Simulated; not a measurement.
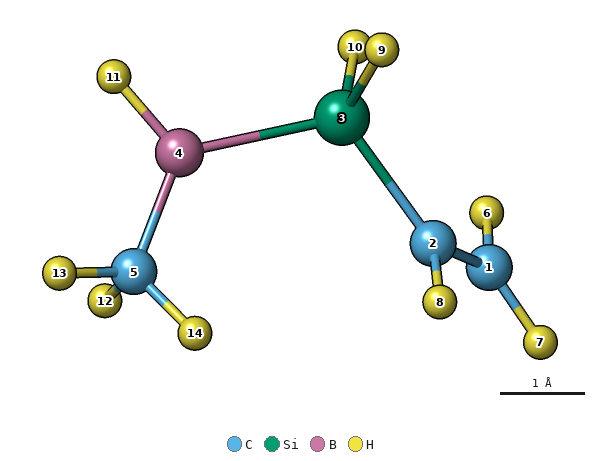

*The structure (ball-and-stick view, seen at a tilt; atoms are numbered from 1 in the order of the input).*

Bond lengths as drawn: B–C 1.55 Å, B–H 1.20 Å, B–Si 2.02 Å, C–C 1.33 Å, C–H 1.09 to 1.11 Å, C–Si 1.87 Å and H–Si 1.49 to 1.50 Å.

## C3H9BSi: single-point calculation

The run: single-point calculation of C3H9BSi, SMILES C=C[SiH2]BC. Method and program: RKS SPW92/cc-pVTZ-rifit.

Some settings of this run were made unusual or wrong on purpose. The geometry comes from this level: PBE0-D4/def2-TZVP.

The program's output:
```
Functional definition: SPW92
  name "SPW92"
  cite "Dirac, Proc. Camb. Phil. Soc. 26, 376 (1930) doi:10.1017/S0305004100016108"
  cite "Slater, Phys. Rev. 81, 385 (1951) doi:10.1103/PhysRev.81.385"
  cite "Perdew & Wang, Phys. Rev. B 45, 13244 (1992) doi:10.1103/PhysRevB.45.13244"
  exchange = slater_x
  correlation = pw_c
707 factors; integrals over basis functions are off by at most 6.4e0 eV
mean field evaluation 1: about -11584.7544 eV, gradient 5.6e1 eV
mean field evaluation 2: about -11576.6325 eV, gradient 7.8e1 eV
mean field evaluation 4: about -11592.0125 eV, gradient 6.7e0 eV
mean field evaluation 8: about -11592.1196 eV, gradient 2.7e-1 eV
mean field evaluation 16: about -11592.1197 eV, gradient 6.3e-5 eV
mean field -11592.11973023 eV, -426.0025426650 hartree, gradient 1.4e-8 eV, S^2 0.000000; 0 other end points of the search recorded, 0 dependent functions left out
reference -11592.11973240 eV, -426.0025427449 hartree; 23, 23 occupied and 693, 693 virtual orbitals, 707 factors
Total energy: -11592.11973240 eV, -426.0025427449 hartree
```

This output came from the following input.

Input:
```yaml
crystal:
  periodic: [false, false, false]
  atoms:
    - {symbol: C, position_ang: [-1.126230, 1.425146, 1.878786]}
    - {symbol: C, position_ang: [-0.358711, 1.325987, 0.796651]}
    - {symbol: Si, position_ang: [1.053536, 0.118209, 0.633654]}
    - {symbol: B, position_ang: [0.840886, -1.217392, -0.865616]}
    - {symbol: C, position_ang: [-0.273126, -1.154067, -1.942611]}
    - {symbol: H, position_ang: [-0.953687, 0.810952, 2.758570]}
    - {symbol: H, position_ang: [-1.957207, 2.122858, 1.939115]}
    - {symbol: H, position_ang: [-0.589103, 1.974910, -0.048297]}
    - {symbol: H, position_ang: [2.316946, 0.867415, 0.340741]}
    - {symbol: H, position_ang: [1.233319, -0.559598, 1.951410]}
    - {symbol: H, position_ang: [1.608125, -2.142293, -0.893179]}
    - {symbol: H, position_ang: [-1.045348, -1.829932, -1.530967]}
    - {symbol: H, position_ang: [-0.000336, -1.583188, -2.909621]}
    - {symbol: H, position_ang: [-0.762064, -0.188206, -2.079634]}
basis:
  gaussian: {orbitals: cc-pVTZ-rifit, fitting: {mean_field: cc-pVTZ-jkfit}}
hamiltonian: {xc: {name: SPW92}, pseudopotentials: {relativity: none}}
accuracy: high
```

Run as:
```bash
dft run in.yaml --threads 4 --pin off --events-out ev --progress --plain --max-ram 10444MiB
```

Outcome:

| quantity | value |
| --- | --- |
| outcome | converged |
| total energy | −11592.1197 eV |
| SCF solution under orbital rotations | stable |
| hardware | 4 threads of Arm Neoverse V2, 23 GiB of memory available, shared host |
| wall time | 8 s (CPU time 28 s) |
| peak memory | 1.9 GiB |

The input was spoiled on purpose: basis. The run converged all the same; its numbers are those of the faulty input and shouldn't be used.
